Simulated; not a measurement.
# Structure of TiO₂

TiO₂ in the orthorhombic space group Pnma, with a = 9.389 Å, b = 2.945 Å and c = 4.899 Å. This is the relaxed structure, by PBEsol.

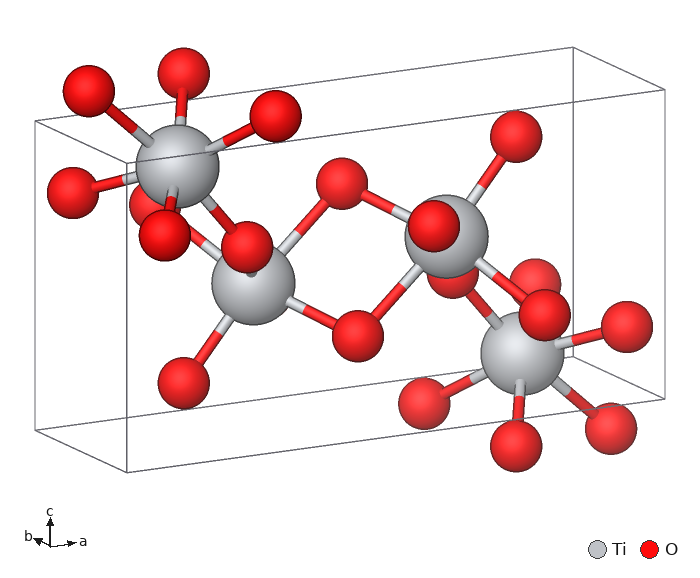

The frame is the conventional cell. Atoms beyond the cell are drawn where they complete the neighbours of those inside.

Around each Ti lie six O, at the corners of a distorted octahedron, three at 1.88–1.90 Å and three at 2.01–2.08 Å. The TiO₆ octahedra share edges and corners with one another. Each O is bound to three Ti. The bonds link all atoms into one three-dimensional net.

With 4 formula units in a cell of 135.5 Å³ the density is 3.92 g/cm³. This is not the usual form of TiO₂, which has the space group P4₂/mnm.

Run time: 35 s on 4 threads of Arm Neoverse V2, shared host (cell relaxation, PBEsol, TiO2, 12 atoms, k-mesh 4×8×6, cutoff 600 eV).
